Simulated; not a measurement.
# GdTiSi: electron bands by spin

GdTiSi, tetragonal, space group P4/nmm (No. 129), a = 4.046 Å and c = 7.640 Å. Calculated with the PBEsol+U functional (a plane-wave cutoff of 420 eV and 8 × 8 × 6 k-points). The cell of 6 atoms carries a moment of 19.58 μB. Zero is the Fermi level, the same for both spins.

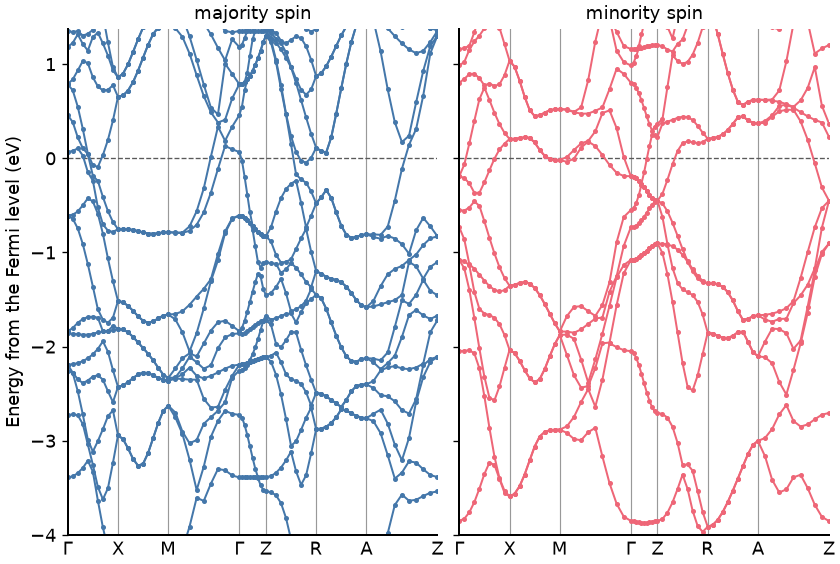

Three majority bands cross the Fermi level. Two minority bands cross the Fermi level. The bands are those of this one magnetic state; whether another order of the moments lies lower isn't tested here.

Cost of the run (SCF, bands and DOS, PBEsol+U, spin-polarised, GdTiSi, 6 atoms, k-mesh 8×8×6, cutoff 420 eV, dense mesh 14×14×8): 82 s of wall time on 4 threads of Arm Neoverse V2, shared host.
